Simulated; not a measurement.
Single-point calculation of Ag$_{2}$O$_{3}$

Ag$_{2}$O$_{3}$ (10 atoms in the cell), computed with DFT PBE, scalar-relativistic, plane waves, PAW, spin-polarised.

The structure derives from an entry of the Crystallography Open Database. It belongs to a series of runs on one base structure; here: structure reported for this formula (Pn-3m, No. 224). Figures and captions count atoms from 1; the log counts them from 0 in places.

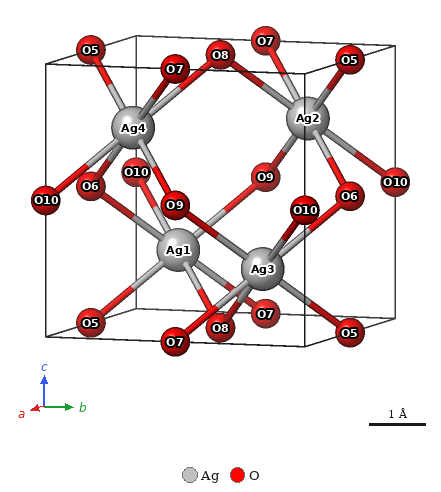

**Figure 1.** The input geometry (ball-and-stick view of the cell of the calculation, seen slightly off an axis; atoms are numbered from 1 in the order of the input).

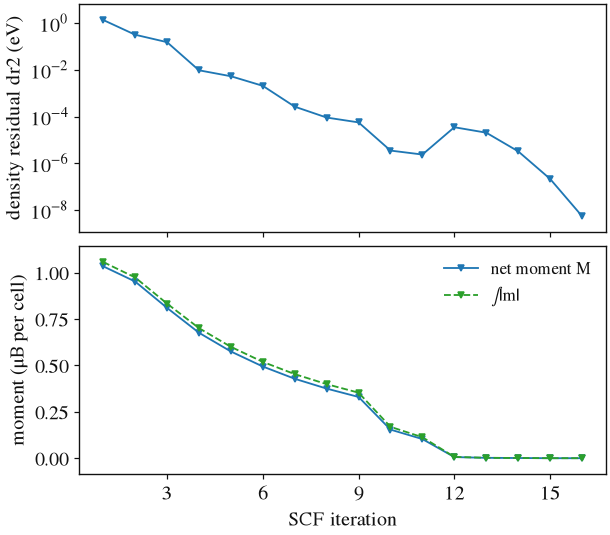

**Figure 2.** Convergence of the self-consistent field: density residual dr2 and magnetic moment against the SCF iteration. The residual comes down, with one marked jump up, by a factor of about 15, at step 12. The net moment goes from 1.0 to 0.0 μB per cell, and ∫|m| falls to zero.

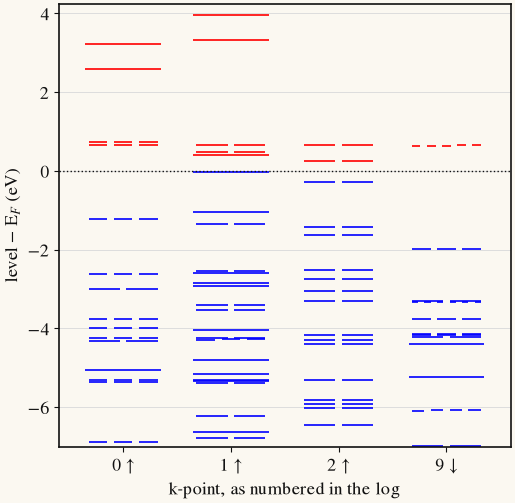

**Figure 3.** Kohn–Sham levels near the Fermi level (dotted) at the few k-points that the log prints; levels within 0.02 eV of each other stand side by side. The system is metallic on the full mesh.

The input that produced these results follows, with the program's output.

## Input
```yaml
crystal:
  lattice:
    - [4.904, 0.0, 0.0]
    - [0.0, 4.904, 0.0]
    - [0.0, 0.0, 4.904]
  atoms:
    - { symbol: Ag, position: [0.25, 0.25, 0.25], spin: 1.0 }
    - { symbol: Ag, position: [0.25, 0.75, 0.75], spin: 1.0 }
    - { symbol: Ag, position: [0.75, 0.75, 0.25], spin: 1.0 }
    - { symbol: Ag, position: [0.75, 0.25, 0.75], spin: 1.0 }
    - { symbol: O, position: [0.5, 0.0, 0.0] }
    - { symbol: O, position: [0.5, 0.0, 0.5] }
    - { symbol: O, position: [0.0, 0.5, 0.0] }
    - { symbol: O, position: [0.5, 0.5, 0.0] }
    - { symbol: O, position: [0.0, 0.5, 0.5] }
    - { symbol: O, position: [0.0, 0.0, 0.5] }
basis:
  ecutwfc: 420
kpoints:
  mp_grid: { grid: [4, 4, 4] }
hamiltonian:
  xc: pbe
scf:
  occupations: { method: gaussian, width: 0.1 }
  lower_state_search: "off"
output:
  forces: true
  stress: true
  eigenvalues: true
  populations: true
magnetization:
  spin_polarized: true
```

Run as:
```bash
dft run input.yaml --threads 1 --pin off --max-ram 2560MiB --backend cpu --events-out ev --progress --plain --runs-dir out
```

## Log
```
Engine: dft, x86_64-unknown-linux-gnu
Pseudopotentials: kind: paw
Pseudopotential: Ag, paw, valence charge 19, recommended cutoff 420 eV (normal), Ag.paw
Pseudopotential: O, paw, valence charge 6, recommended cutoff 420 eV (normal), O.paw
Functional definition: PBE
  parameter kappa = 0.804
  parameter beta = 0.06672455060314922
  exchange = pbe_x(kappa = kappa, mu = beta*pi^2/3)
  correlation = pbe_c(beta = beta)
Crystal: 10 atoms, lattice volume = 117.937 Å³
Basis set: ecut = 420 eV, 2325 PW (Γ), exchange–correlation on 72×72×72 points (8 copies of the dense FFT grid, shifted against one another)
Bands: 70, of which v1, the nominal top of the filled ones, is band 56 counted from 1 (55 counted from 0)
Symmetry: 48 space group operations
Space group: Pn-3m (ITA 224), of the structure as read, at distance tolerance 4.9e-5 Å
Magnetic group: BNS 224.110 (UNI 1612), of the structure as read, at distance tolerance 4.9e-5 Å
k-points: 10 of 64
Non-local potential: Ag, projectors of the file, l = 0: 3, l = 1: 2, l = 2: 2, l = 3: 1
Non-local potential: O, projectors of the file, l = 0: 2, l = 1: 2, l = 2: 1
PAW form: soft (Blöchl's): semilocal exchange-correlation on the pseudo side does not see the compensation charge
PAW one-centre angular grid: Ag, 590 points (default); XC on 64 Gauss nodes
PAW one-centre angular grid: O, 110 points (default); XC on 64 Gauss nodes
Initial density: superposition of atomic densities (chi_scale 0.1, normalization cell, long waves kept (reshape's long-wave potential 0.00 eV rms))
Starting moments: Σ|m| = 4 μB on 4 of 10 sites
Initial wavefunctions: pseudopotential atomic-orbital guess
Functional: x = pbe(κ = 0.804, μ = 0.2195149727645171), c = pbe(β = 0.06672455060314922)
iter 1 solved again at ethr=1.21e-3 eV; its pass at ethr=3.10e-3 eV (dr2=1.36e0 eV) is discarded
SCF iter   1: F=—  HF=-33748.444428 eV  |F-HF|=—  |Δ(HF+E_count)|=         —  Δρ=6.29e-2 (↑3.90e-2 ↓6.29e-2)  dr2=1.36e0  dr2_m=2.30e0  M=1.034 μB ∫|m|=1.057 μB  β_m=0.30  ethr=1.21e-3  ⟨swp⟩=2.3  Hψ=6153  notcnv=0
preconditioner: auto → Kerker (q_TF=auto, 2.705 Å⁻¹)  [metal: Δε(μ)=0.016 eV  Ē_g=12.752 eV  σ=0.100 eV  W_gap=0.09  n_scr=32 (ndim 8)  ℏωp=30.6 eV  f_vac=0.042  D(μ)=9.52/eV (n_scr^D=92)]
spin=Collinear: Kerker preconditioning applied to the charge; magnetization (m = ρ↑ − ρ↓) channel mixes plain (no charge-response kernel on spin).
SCF iter   2: F=—  HF=-33748.589253 eV  |F-HF|=—  |Δ(HF+E_count)|=   1.45e-1  Δρ=3.95e-2 (↑3.36e-2 ↓3.95e-2)  dr2=3.18e-1  dr2_m=1.22e0  M=0.952 μB ∫|m|=0.974 μB  β_m=0.30  ethr=1.21e-3  ⟨swp⟩=2.5  Hψ=1945  notcnv=0
SCF iter   3: F=—  HF=-33748.817540 eV  |F-HF|=—  |Δ(HF+E_count)|=   2.28e-1  Δρ=2.77e-2 (↑2.77e-2 ↓2.56e-2)  dr2=1.53e-1  dr2_m=6.80e-1  M=0.810 μB ∫|m|=0.833 μB  β_m=0.30  ethr=2.84e-4  ⟨swp⟩=2.2  Hψ=2131  notcnv=0  defer=24
SCF iter   4: F=—  HF=-33748.948563 eV  |F-HF|=—  |Δ(HF+E_count)|=   1.31e-1  Δρ=1.91e-2 (↑1.91e-2 ↓1.90e-2)  dr2=9.57e-3  dr2_m=3.90e-1  M=0.676 μB ∫|m|=0.701 μB  β_m=0.30  ethr=1.36e-4  ⟨swp⟩=2.5  Hψ=2404  notcnv=0  defer=24
SCF iter   5: F=—  HF=-33748.994603 eV  |F-HF|=—  |Δ(HF+E_count)|=   4.60e-2  Δρ=1.45e-2 (↑1.45e-2 ↓1.45e-2)  dr2=5.33e-3  dr2_m=2.24e-1  M=0.575 μB ∫|m|=0.600 μB  β_m=0.30  ethr=8.54e-6  ⟨swp⟩=2.4  Hψ=1922  notcnv=0  defer=24
SCF iter   6: F=—  HF=-33749.025030 eV  |F-HF|=—  |Δ(HF+E_count)|=   3.04e-2  Δρ=1.12e-2 (↑1.07e-2 ↓1.12e-2)  dr2=2.07e-3  dr2_m=1.30e-1  M=0.494 μB ∫|m|=0.519 μB  β_m=0.30  ethr=4.76e-6  ⟨swp⟩=2.0  Hψ=2222  notcnv=0  defer=24
SCF iter   7: F=—  HF=-33749.040688 eV  |F-HF|=—  |Δ(HF+E_count)|=   1.57e-2  Δρ=8.41e-3 (↑8.32e-3 ↓8.41e-3)  dr2=2.66e-4  dr2_m=7.56e-2  M=0.428 μB ∫|m|=0.453 μB  β_m=0.30  ethr=1.85e-6  ⟨swp⟩=2.0  Hψ=2062  notcnv=0  defer=24
SCF iter   8: F=—  HF=-33749.048975 eV  |F-HF|=—  |Δ(HF+E_count)|=   8.29e-3  Δρ=6.47e-3 (↑6.47e-3 ↓6.35e-3)  dr2=9.10e-5  dr2_m=4.44e-2  M=0.375 μB ∫|m|=0.399 μB  β_m=0.30  ethr=2.37e-7  ⟨swp⟩=2.1  Hψ=2007  notcnv=0  defer=24
Mixer restart at iter 8: flushing history
spin-set hold released at iteration 8 (site moments contracting): the magnetisation degrees of freedom join the quasi-Newton model from the next iteration; the mixer history was flushed
SCF iter   9: F=—  HF=-33749.053934 eV  |F-HF|=—  |Δ(HF+E_count)|=   4.96e-3  Δρ=4.99e-3 (↑4.99e-3 ↓4.90e-3)  dr2=5.65e-5  dr2_m=2.64e-2  M=0.330 μB ∫|m|=0.353 μB  β_m=0.65  ethr=8.13e-8  ⟨swp⟩=2.0  Hψ=2117  notcnv=0  defer=24
SCF iter  10: F=—  HF=-33749.061903 eV  |F-HF|=—  |Δ(HF+E_count)|=   7.97e-3  Δρ=8.60e-4 (↑8.49e-4 ↓8.60e-4)  dr2=3.52e-6  dr2_m=7.89e-4  M=0.154 μB ∫|m|=0.169 μB  β_m=0.82  ethr=5.04e-8  ⟨swp⟩=3.0  Hψ=2918  notcnv=0  defer=24
SCF iter  11: F=—  HF=-33749.062451 eV  |F-HF|=—  |Δ(HF+E_count)|=   5.47e-4  Δρ=5.82e-4 (↑5.82e-4 ↓5.65e-4)  dr2=2.38e-6  dr2_m=3.55e-4  M=0.103 μB ∫|m|=0.113 μB  β_m=0.91  ethr=3.14e-9  ⟨swp⟩=3.0  Hψ=3168  notcnv=0  defer=29
SCF iter  12: F=—  HF=-33749.062883 eV  |F-HF|=—  |Δ(HF+E_count)|=   4.33e-4  Δρ=1.54e-4 (↑6.69e-5 ↓1.54e-4)  dr2=3.51e-5  dr2_m=6.12e-6  M=0.006 μB ∫|m|=0.007 μB  β_m=0.92  ethr=2.13e-9  ⟨swp⟩=3.5  Hψ=3309  notcnv=0  defer=29
SCF iter  13: F=—  HF=-33749.062832 eV  |F-HF|=—  |Δ(HF+E_count)|=   5.18e-5  Δρ=9.30e-5 (↑9.30e-5 ↓5.87e-5)  dr2=2.05e-5  dr2_m=1.18e-6  M=0.002 μB ∫|m|=0.002 μB  β_m=0.81  ethr=2.13e-9  ⟨swp⟩=2.9  Hψ=2767  notcnv=0  defer=45
SCF iter  14: F=—  HF=-33749.062829 eV  |F-HF|=—  |Δ(HF+E_count)|=   2.18e-6  Δρ=3.83e-5 (↑3.83e-5 ↓2.29e-5)  dr2=3.27e-6  dr2_m=2.38e-7  M=0.001 μB ∫|m|=0.001 μB  β_m=0.91  ethr=2.13e-9  ⟨swp⟩=2.0  Hψ=2063  notcnv=0  defer=45
SCF iter  15: F=—  HF=-33749.062829 eV  |F-HF|=—  |Δ(HF+E_count)|=   2.40e-7  Δρ=9.48e-6 (↑9.48e-6 ↓6.00e-6)  dr2=2.16e-7  dr2_m=1.24e-8  M=0.000 μB ∫|m|=0.000 μB  β_m=0.92  ethr=2.13e-9  ⟨swp⟩=2.1  Hψ=1986  notcnv=0  defer=45
SCF iter  16: F=-33749.062829 eV  HF=-33749.062829 eV  |F-HF|=2.46e-9  |Δ(HF+E_count)|=   7.18e-9  Δρ=1.23e-6 (↑1.23e-6 ↓9.34e-7)  dr2=5.52e-9  dr2_m=1.00e-10  M=0.000 μB ∫|m|=0.000 μB  ethr=8.93e-11  ⟨swp⟩=8.4  Hψ=4907  notcnv=0
WARN: the starting moments were not kept: the SCF closed with an absolute magnetisation of 3.4e-5 μB, where they sum to 4 μB in size (4 sites). That is at most 0.1 of that sum. Measured as dr2_m measures the in/out step, that magnetisation stands 2.6e-10 eV from none, at or under the dr2_threshold of 1.0e-7 eV: it is no larger than a step whose dr2_m would equal this threshold. The system may hold no moment; this SCF shows only that its start led to no more than that. To try another start: raise the starting moments (crystal.atoms[].spin, magnetization.per_species, magnetization.initial_magnetization, or on a non-collinear deck that types none of these the spinor_matrix: blocks that start its atoms; where the total moment is fixed, keep their sum and leave initial_magnetization as it is; typed ones take the place of any that the run laid by itself, positive ones on a crystal's lanthanoids without a Hubbard term where scf.initial_density.shell_occupations: [] is typed) or, if the notice of its spin-set hold's release reads "site moments contracting" or "site moments show no strong build", lengthen the hold (scf.mixing.spin_hold: { on: { confirm: 4 } }). Each may lead to a state that holds a moment. A second SCF, from the converged charge density, with the starting moments and any scf.initial_density.shell_occupations laid on it anew, would have followed, and was not run: the deck does not ask for one (magnetization.retry_lost_moments is false, the default). To let it run, set magnetization.retry_lost_moments: true and run the deck again, where that key's refused combinations let it; where memory then withholds it, that run's warning says so.
SCF 1 converged in 16 iterations: F = -33749.062829 eV  dr2 = 5.52e-9
  greatest PAW one-centre occupation: 1.001 electrons in one spin orbital (limit 2), on the Ag atom at site 3 (counted from 0), in its partial waves of l = 0
SCF converged after 16 iterations
Magnetization: 0.0000 μB (56.0000 up, 56.0000 down)
Absolute magnetization: 0.0000 μB (∫|ρ↑−ρ↓|, with the PAW one-centre terms)
Spin contamination: 0.0000 ħ² per cell (⟨S²⟩ above its minimum at these occupations)
Per-site moments (μB) at R_I (Å): [(1.1953760743427185e-6, 0.8759413946577704), (1.1953760741712521e-6, 0.8759413946577704), (1.195376074070772e-6, 0.8759413946577704), (1.1953760742493236e-6, 0.8759413946577704), (4.607345930979505e-6, 0.8759413946577704), (4.607345930967434e-6, 0.8759413946577704), (4.60734593114182e-6, 0.8759413946577704), (4.607345931062634e-6, 0.8759413946577704), (4.607345930999077e-6, 0.8759413946577704), (4.6073459309653595e-6, 0.8759413946577704)]
Free energy (F): -33749.062829 eV
Harris-Foulkes:  -33749.062829 eV  (|F-HF|=2.46e-9)
Internal energy: -33749.028233 eV  (E = F + TS)
E sigma→0 (E₀):  -33749.045531 eV
Entropy (-TS):   -0.034596 eV (-3.460 meV/atom)
Fermi energy:    12.267530 eV
--- Per-component energies (eV) ---
  E_band       = -1212.540462
  E_kinetic    = 3141.823910
  E_local      = -12104.018883  (includes V_loc(G=0)·N_el)
  E_nonlocal   = 610.709372
  E_hartree    = 5237.039327
  E_xc         = -1177.943399
  E_vxc        = -1499.284635  (∫ρ·V_xc dr)
  E_paw        = -16541.669358  (= ΣΔE_a)
  E_vpaw       = -1835.862308  (= ΣTr[D̂ρ^β])
  E_aug_tail   = 0.014871  (compensation charges beyond the density's cutoff)
  E_ewald      = -12914.984074
  E_smearing   = -0.034596  (= −TS)
  E_closure    = 0.000000  (closes the sum)
  Σ components = -33749.062829   (vs F -33749.062829, Δ=0.00e0)
--- Forces (eV/Å), atoms counted from 1 ---
  atom   1  Ag     0.00000000    -0.00000000     0.00000000
  atom   2  Ag     0.00000000    -0.00000000     0.00000000
  atom   3  Ag     0.00000000    -0.00000000    -0.00000000
  atom   4  Ag     0.00000000    -0.00000000     0.00000000
  atom   5  O      0.00000000     0.00000000    -0.00000000
  atom   6  O      0.00000000     0.00000000    -0.00000000
  atom   7  O      0.00000000     0.00000000     0.00000000
  atom   8  O      0.00000000     0.00000000     0.00000000
  atom   9  O      0.00000000     0.00000000     0.00000000
  atom  10  O      0.00000000     0.00000000     0.00000000
  max |Σ_I F_I| component: 1.45e-18 eV/Å
--- Stress (GPa, compression-positive) ---
       17.877657      -0.000000       0.000000
       -0.000000      17.877657       0.000000
        0.000000       0.000000      17.877657
  P = ⅓ Tr σ = 17.8777 GPa (178.777 kbar)
--- Band table (eV; the first three rows and the last of 20) ---
  k-point 0 ↑: bands = ["-80.0895", "-80.0881", "-80.0881", "-80.0881", "-43.6302", "-43.6302", "-43.6165", "-43.6165", "-43.6165", "-43.6110", "-43.6110", "-43.6110", "-43.3976", "-43.3858", "-43.3858", "-43.3858", "-7.4675", "-6.3018", "-6.3018", "-5.7502", "-5.7502", "-4.8761", "4.2194", "4.2194", "4.2194", "5.3783", "5.3783", "5.3783", "6.9176", "6.9176", "6.9176", "6.9458", "6.9458", "6.9458", "7.2098", "7.9422", "7.9422", "8.0316", "8.0316", "8.0316", "8.2819", "8.2819", "8.2819", "8.5092", "8.5092", "8.5092", "9.2612", "9.2612", "9.6480", "9.6480", "9.6480", "11.0536", "11.0536", "11.0536", "12.9317", "12.9317", "12.9317", "12.9924", "12.9924", "12.9924", "14.8538", "15.4918", "21.7922", "21.7922", "21.7922", "23.0743", "23.0743", "23.0743", "24.3722", "24.3722"]
  k-point 1 ↑: bands = ["-80.0893", "-80.0883", "-80.0881", "-80.0881", "-43.6282", "-43.6274", "-43.6185", "-43.6159", "-43.6159", "-43.6138", "-43.6116", "-43.6116", "-43.3959", "-43.3875", "-43.3858", "-43.3858", "-7.3031", "-6.4723", "-6.2278", "-5.8386", "-5.6578", "-5.0588", "4.4499", "4.4499", "4.8231", "5.4963", "5.4963", "5.6349", "6.0511", "6.0511", "6.8928", "6.8928", "6.9319", "6.9601", "7.1190", "7.4691", "7.9848", "7.9925", "8.0046", "8.0156", "8.0156", "8.2317", "8.7301", "8.7301", "8.8532", "8.8532", "9.3498", "9.4336", "9.6847", "9.7262", "9.7262", "10.9260", "10.9260", "11.2209", "12.2451", "12.6708", "12.7436", "12.7436", "12.9316", "12.9316", "15.5939", "16.2306", "20.9467", "21.6499", "21.6499", "22.4080", "22.4080", "22.4690", "22.7326", "24.0223"]
  k-point 2 ↑: bands = ["-80.0888", "-80.0888", "-80.0881", "-80.0881", "-43.6233", "-43.6233", "-43.6206", "-43.6206", "-43.6151", "-43.6151", "-43.6123", "-43.6123", "-43.3917", "-43.3917", "-43.3858", "-43.3858", "-6.8921", "-6.8921", "-6.0404", "-6.0404", "-5.4001", "-5.4001", "4.9874", "4.9874", "5.1766", "5.1766", "5.8184", "5.8184", "6.2443", "6.2443", "6.3423", "6.3423", "6.4618", "6.4618", "6.9584", "6.9584", "7.8597", "7.8597", "7.9680", "7.9680", "8.1118", "8.1118", "8.9718", "8.9718", "9.2204", "9.2204", "9.5189", "9.5189", "9.7499", "9.7499", "10.6461", "10.6461", "10.8452", "10.8452", "11.9932", "11.9932", "12.5077", "12.5077", "12.9203", "12.9203", "16.6890", "16.6890", "20.7101", "20.7101", "21.5643", "21.5643", "22.0145", "22.0145", "22.9080", "22.9080"]
  k-point 9 ↓: bands = ["-80.0885", "-80.0885", "-80.0885", "-80.0884", "-43.6281", "-43.6281", "-43.6281", "-43.6118", "-43.6118", "-43.6118", "-43.6117", "-43.6117", "-43.3975", "-43.3858", "-43.3858", "-43.3858", "-6.3892", "-6.3892", "-6.3892", "-5.9261", "-5.9261", "-5.9261", "5.1857", "5.1857", "5.1857", "5.2717", "5.2717", "6.1783", "6.1893", "6.1893", "6.1893", "7.0282", "7.8732", "8.0523", "8.0523", "8.1013", "8.1013", "8.1013", "8.1381", "8.1381", "8.1381", "8.5099", "8.5099", "8.5099", "8.9317", "8.9317", "8.9317", "8.9411", "8.9411", "8.9411", "8.9534", "8.9534", "10.2965", "10.2965", "10.2965", "12.9119", "12.9119", "12.9119", "12.9252", "12.9252", "17.6816", "18.9727", "19.6009", "19.6009", "19.6009", "20.5321", "20.5321", "20.5321", "25.5365", "26.4886"]
--- Löwdin populations: 10 sites ---
  site symbol       q [e]    m [muB]
     0     Ag     17.7886     0.0000
     1     Ag     17.7886     0.0000
     2     Ag     17.7886     0.0000
     3     Ag     17.7886     0.0000
     4      O      6.7258     0.0000
     5      O      6.7258     0.0000
     6      O      6.7258     0.0000
     7      O      6.7258     0.0000
     8      O      6.7258     0.0000
     9      O      6.7258     0.0000
  spilling = 0.004383 (of n_electrons = 112.000000)
```

## File populations.tsv
```
# site	symbol	l	j	q_up	q_dn
# orbitals = lowdin
# n_electrons = 112.000000
# spilling = 0.004383
0	Ag	0_4S	-	0.996313	0.996313
0	Ag	0_5S	-	0.262755	0.262755
0	Ag	1_4P	-	2.998644	2.998644
0	Ag	2_4D	-	4.636603	4.636602
1	Ag	0_4S	-	0.996313	0.996313
1	Ag	0_5S	-	0.262755	0.262755
1	Ag	1_4P	-	2.998644	2.998644
1	Ag	2_4D	-	4.636603	4.636602
2	Ag	0_4S	-	0.996313	0.996313
2	Ag	0_5S	-	0.262755	0.262755
2	Ag	1_4P	-	2.998644	2.998644
2	Ag	2_4D	-	4.636603	4.636602
3	Ag	0_4S	-	0.996313	0.996313
3	Ag	0_5S	-	0.262755	0.262755
3	Ag	1_4P	-	2.998644	2.998644
3	Ag	2_4D	-	4.636603	4.636602
4	O	0_2S	-	0.949088	0.949088
4	O	1_2P	-	2.413795	2.413790
5	O	0_2S	-	0.949088	0.949088
5	O	1_2P	-	2.413795	2.413790
6	O	0_2S	-	0.949088	0.949088
6	O	1_2P	-	2.413795	2.413790
7	O	0_2S	-	0.949088	0.949088
7	O	1_2P	-	2.413795	2.413790
8	O	0_2S	-	0.949088	0.949088
8	O	1_2P	-	2.413795	2.413790
9	O	0_2S	-	0.949088	0.949088
9	O	1_2P	-	2.413795	2.413790
```

## Summary

- outcome: converged
- space group (tolerance 0.01 Å): Pn-3m (224)
- electrons treated: 112
- free energy: −33749.0628 eV
- Fermi energy: 12.268 eV
- gap on the k-point mesh: none (metallic)
- net moment of the cell: 0.00 μB
- integrated absolute moment: 0.00 μB
- pressure: 17.88 GPa
- largest force (length of the vector): under 0.001 eV/Å
- hardware: 1 thread of Intel Xeon @ 2.50GHz (Skylake/Cascade Lake), 192 GiB of memory available, shared host
- wall time: 31 s
- peak memory: 0.52 GiB

## Remarks

Warnings of the run: some starting moments were not kept. The cell is under a pressure of 17.9 GPa at this level, so it is not at its equilibrium volume.
